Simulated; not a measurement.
# H_O (+1) in a 44-atom cell of In2Si2O7 (C2/m), part 2 of 2

Wanted: the geometry of H_O at charge +1 in In2Si2O7 (C2/m), and the states that it brings. We take a cell of 44 host atoms with 1 O taken out and 1 H put in.

Plane-wave PAW DFT, PBEsol; relaxation and single points of a defect supercell at fixed charge in a uniform background.

So far: Set-up; Relaxing the atoms, PBEsol.

### 3. Single point

Level of this step: plane-wave PAW DFT, PBEsol; single point of a charged defect supercell on the structure relaxed with PBEsol.

The relaxed structure is kept and the sampling changed to a 2×2×2 shifted mesh. This run also reports how far each state near the gap is spread.

The sampling is now a 2×2×2 shifted mesh.

qp1.point/input.yaml reads:

```yaml
crystal:
  checkpoint: "../qp1.relax.run"
  host: checkpoint
total_charge: 1
basis:
  ecutwfc: 420
  xc_grid: 2
hamiltonian:
  xc: pbesol
kpoints:
  mp_grid: { grid: [2, 2, 2], shift: [0.5, 0.5, 0.5] }
scf:
  occupations: { method: fermi_dirac, width: 0.01 }
  max_iter: 100
output:
  forces: true
  eigenvalues: true
  charged_corrections:
    epsilon: [[3.69, 0.0, 0.05], [0.0, 3.5, 0.0], [0.05, 0.0, 3.36]]
    static_epsilon: [[11.04, 0.0, -1.11], [0.0, 8.85, 0.0], [-1.11, 0.0, 8.65]]
    defect_position: [0.569902, 0.648773, 0.585768]
  eigenstates: { localisation: true }
  populations: true
  band_densities: [{ bands: [v1, v1] }, { bands: [c1, c1] }]
  write_density: true
  write_potential: true
  volumetric_format: npy
checkpoint:
  read: "../qp1.relax.run"
  write: "../qp1.point.run"
  compress: false
  write_wavefunctions: false
  write_every: 100000
```

Started as:

```bash
dft run input.yaml --threads 8 --pin off --max-ram 13189MiB --backend cpu --events-out ev --progress --plain --runs-dir out
```

Numbers of over 12 decimals in the logs are rounded to 6 here.

Output:

```text
[...]
crystal.checkpoint: the structure is that of <dir>, a `relax` run, at its step 8: its result, under pbesol at a charge of 1 e; 44 atoms read, 0 with a starting moment; crystal.structure_sha256 for this input is
[...]
Crystal: 44 atoms, lattice volume = 528.894 Å³
Basis set: ecut = 420 eV, 10349 PW (Γ), exchange–correlation on 144×100×150 points (8 copies of the dense FFT grid, shifted against one another)
Bands: 193, of which v1, the nominal top of the filled ones, is band 149 counted from 1 (148 counted from 0)
Symmetry: 1 space group operations
[...]
k-points: 4 of 8 (time reversal used)
[...]
iter 1 solved again at ethr=5.73e-7 eV; its pass at ethr=3.10e-3 eV (dr2=1.71e-3 eV) is discarded
[...]
SCF iter   6: F=-64370.635512 eV  HF=-64370.635512 eV  |F-HF|=1.06e-8  |Δ(HF+E_count)|=   3.88e-8  Δρ=2.54e-6  dr2=3.21e-8  ethr=3.36e-11  ⟨swp⟩=7.5  Hψ=4961  notcnv=0
SCF 1 converged in 6 iterations: F = -64370.635512 eV  dr2 = 3.21e-8
[...]
SCF converged after 6 iterations
Free energy (F): -64370.635512 eV
[...]
Internal energy: -64370.635512 eV  (E = F + TS)
E sigma→0 (E₀):  -64370.635512 eV
Fermi energy:    7.876079 eV
[...]
--- Forces (eV/Å), atoms counted from 1 ---
  atom   1  In     0.00189449     0.00635420     0.00326122
  atom   2  In    -0.00349819     0.00217376    -0.00726696
  [... 5 atoms left out ...]
  atom   8  In    -0.00328631     0.00101872     0.00338638
  [... 2 atoms left out ...]
  atom  11  Si    -0.00578512     0.04096089    -0.04718190
  [... 6 atoms left out ...]
  atom  18  O      0.03715213     0.01556671    -0.01890997
  atom  19  O     -0.00629896     0.00758987     0.00421910
  [... 1 atom left out ...]
  atom  21  O     -0.00139165    -0.01796692     0.00139303
  [... 6 atoms left out ...]
  atom  28  H     -0.01836948    -0.02562401     0.02009365
  [... 6 atoms left out ...]
  atom  35  O     -0.01424547     0.00817912     0.00797456
  [... 2 atoms left out ...]
  atom  38  O      0.02262628     0.00350444     0.02222250
  [... 4 atoms left out ...]
  atom  43  O      0.02517075     0.00741143     0.03979916
  [... 1 atom left out ...]
  max |Σ_I F_I| component: 5.89e-5 eV/Å
[...]
F Makov-Payne    = n/a  (the rows are of the electrons' constant alone; dft place-levels tells what screens the charge)
[...]
--- Band table (eV) ---
[...]
[... further k-points left out ...]
--- Löwdin populations: 44 sites ---
  site symbol       q [e]
     0     In     11.7450
     1     In     11.7510
  [... 5 atoms left out ...]
     7     In     11.7690
  [... 2 atoms left out ...]
    10     Si      2.4516
  [... 6 atoms left out ...]
    17      O      6.7172
    18      O      6.7455
  [... 1 atom left out ...]
    20      O      6.7291
  [... 6 atoms left out ...]
    27      H      1.1778
  [... 6 atoms left out ...]
    34      O      6.7628
  [... 2 atoms left out ...]
    37      O      6.7402
  [... 4 atoms left out ...]
    42      O      6.7413
  [... 1 atom left out ...]
  spilling = 0.007323 (of n_electrons = 298.000000)
--- Band densities, each state counted as filled ---
  window                                       electrons  max residual (eV)  cut levels
  bands: [v1, v1]                               2.000000             1.2e-9           0
  bands: [c1, c1]                               2.000000             5.4e-5           0
```

Wall time 24 s (8 threads of Arm Neoverse N1, shared host); peak memory 2.2 GiB.

Under PBEsol at a 2×2×2 shifted mesh the largest force component on this structure is 0.05 eV/Å.

From eigenstates.tsv, first k-point; energies on the run's zero. The participation number counts the atoms that a state is spread over, of 44; bands count from 0.

| spin | band | energy (eV) | occupation | participation | largest share on | share |
| --- | --- | --- | --- | --- | --- | --- |
| both | 143 | 5.868 | 2.00 | 20.4 | O34 | 0.10 |
| both | 144 | 5.898 | 2.00 | 21.4 | O37 | 0.09 |
| both | 145 | 5.947 | 2.00 | 21.9 | O23 | 0.08 |
| both | 146 | 5.999 | 2.00 | 11.8 | O43 | 0.15 |
| both | 147 | 6.024 | 2.00 | 18.8 | O40 | 0.11 |
| both | 148 | 6.146 | 2.00 | 8.6 | O41 | 0.20 |
| both | 149 | 9.594 | 0.00 | 30.4 | In8 | 0.09 |
| both | 150 | 10.258 | 0.00 | 12.7 | In8 | 0.21 |
| both | 151 | 10.857 | 0.00 | 9.8 | In2 | 0.27 |
| both | 152 | 11.332 | 0.00 | 18.7 | In4 | 0.15 |
| both | 153 | 11.556 | 0.00 | 22.6 | In7 | 0.11 |

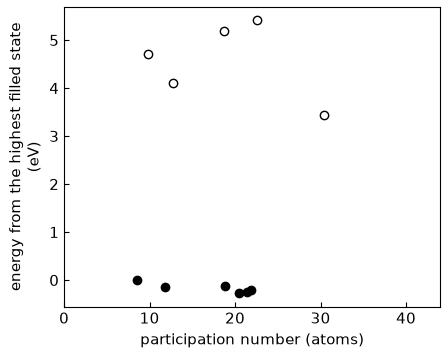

States next to the filling edge at the first k-point: energy against spread. Filled marks are occupied, open marks empty.

Under PBEsol at the first k-point of a 2×2×2 shifted mesh, the highest filled state is spread over 9 of 44 atoms, and the lowest empty one, 3.45 eV above it, is spread over 30 of 44 atoms.

Löwdin populations of the atoms near the centre, and their excess over far atoms of the same element, which can also hold differences between inequivalent host sites (the log counts sites from 0):

| atom | distance from the centre (Å) | electrons | excess |
| --- | --- | --- | --- |
| H28 | 0.23 | 1.178 | - |
| Si11 | 1.73 | 2.452 | 0.146 |
| In8 | 2.25 | 11.769 | 0.022 |
| In2 | 2.47 | 11.751 | 0.004 |
| O18 | 2.54 | 6.717 | -0.024 |
| O38 | 2.60 | 6.740 | -0.002 |
| O21 | 2.70 | 6.729 | -0.013 |
| O35 | 2.70 | 6.763 | 0.021 |

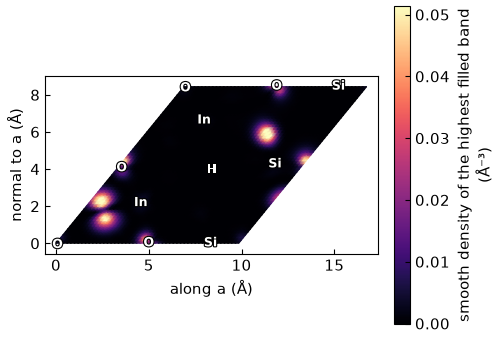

Smooth density of the highest filled band in the ac plane at fractional y = 0.649, through the centre, with atoms of In and Si and O and H within 0.45 Å of it.

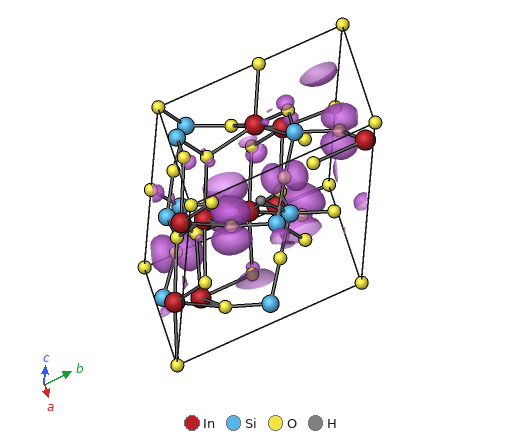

Surface of smooth density of the highest filled band = 0.025 Å⁻³, which holds about 70 % of the integral of its size. Bonds to atoms that aren't drawn are left out.

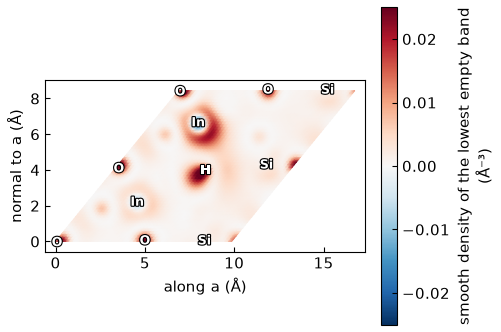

Smooth density of the lowest empty band in the ac plane at fractional y = 0.649, through the centre, with atoms of In and Si and O and H within 0.45 Å of it.

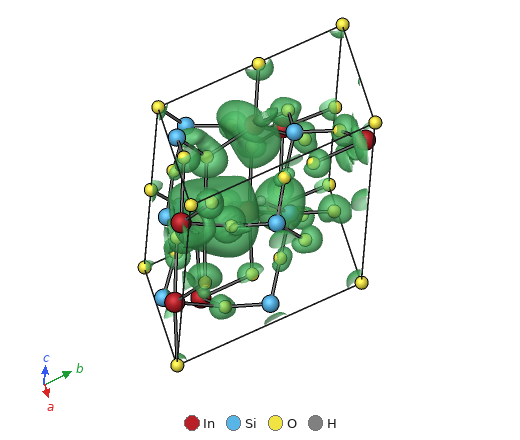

Surfaces of smooth density of the lowest empty band = ±0.011 Å⁻³, which hold about 50 % of the integral of its size. The two colours are the two signs. Bonds to atoms that aren't drawn are left out.

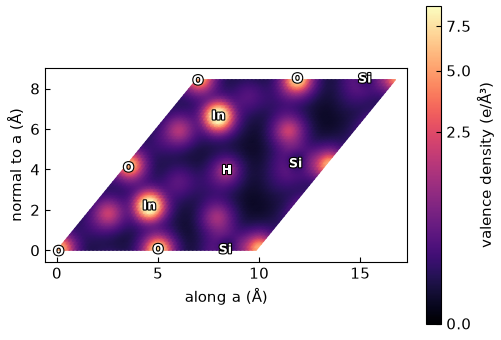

Valence density in the ac plane at fractional y = 0.649, through the centre, with atoms of In and Si and O and H within 0.45 Å of it. It is the smooth field of the valence electrons, not physical close to the nuclei. The colour scale is stretched toward low values.

### 4. A series in potentials

qp1.s0/input.yaml reads:

```yaml
crystal:
  checkpoint: "../qp1.relax.run"
  host: checkpoint
total_charge: 1
basis:
  ecutwfc: 420
  xc_grid: 2
hamiltonian:
  xc: pbesol
  pseudopotentials: { kind: paw, source: dft }
kpoints:
  mp_grid: { grid: [2, 2, 2], shift: [0.5, 0.5, 0.5] }
scf:
  occupations: { method: fermi_dirac, width: 0.01 }
  max_iter: 100
output:
  forces: true
  eigenvalues: true
  charged_corrections:
    epsilon: [[3.69, 0.0, 0.05], [0.0, 3.5, 0.0], [0.05, 0.0, 3.36]]
    static_epsilon: [[11.04, 0.0, -1.11], [0.0, 8.85, 0.0], [-1.11, 0.0, 8.65]]
    defect_position: [0.569902, 0.648773, 0.585768]
checkpoint:
  write: "../qp1.s0.run"
  compress: false
  write_wavefunctions: false
  write_every: 100000
```

Single points on the same structure, on Arm Neoverse N1, shared host:

| setting | threads | largest force (eV/Å) | SCF cycles | time | peak memory (GiB) |
| --- | --- | --- | --- | --- | --- |
| hard PAW | 8 | 0.258 | 12 | 29 s | 2.6 |
| hard PAW | 8 | 0.042 | 12 | 44 s | 3.9 |
| hard PAW | 8 | 0.041 | 12 | 66 s | 5.6 |
| norm-conserving | 8 | 0.122 | 11 | 37 s | 2.9 |
| norm-conserving | 8 | 0.105 | 11 | 70 s | 5.0 |
| norm-conserving | 8 | 0.108 | 11 | 1.8 min | 7.6 |

### 5. What came out

```
charge                                                                 : +1
total moment                                                           : none, the run has no spin polarisation
energy gained in the first finished relaxation of this state as set up : 3.23 eV, from the randomly displaced start
largest displacement from the ideal sites                              : 0.24 Å
neighbours of H28                                                      : Si 1.56, In 2.27, O 2.48, O 2.60, O 2.62, In 2.69, O 2.69, O 2.73 Å
move of H28 off its site                                               : 0.22 Å
highest filled state at the first k-point                              : spread over 9 of 44 atoms
lowest empty state at the first k-point                                : 3.45 eV above it, spread over 30 of 44 atoms
```

**Reading.** At charge +1 the cell relaxes by 3.23 eV from its start (a figure that depends in part on that start) in its first finished relaxation; after the last one (PBEsol) atoms stand up to 0.24 Å from the ideal sites; at the first k-point the highest filled state is spread over 9 of 44 atoms and the lowest empty one lies 3.45 eV above it. The energy fell by 3.235 eV from the randomly displaced start; against the sites as typed, In2 ends farthest off, by 0.24 Å, once the mean shift is taken out. Limits: the images are only 7.3 Å apart; PBEsol makes the gap too small and tends to spread out bound carriers; spin–orbit coupling, which can matter with heavy atoms, is left out.

[Logs are printed without paths, hosts, clocks, repeated set-up lines and the standing remarks that a program may print on its own settings, such as how far it seeks lower states.]

[Hosts, paths, dates, database ids (printed as entryN), source tags and the programs' standing remarks are cut or masked in the printed files.]

[A defect's name tells the site on which it was built; relaxed atoms can leave that site.]

[For some hosts the program warned that the k-mesh of the response run may be too coarse for force constants and the static dielectric constant; such warnings are not shown here.]
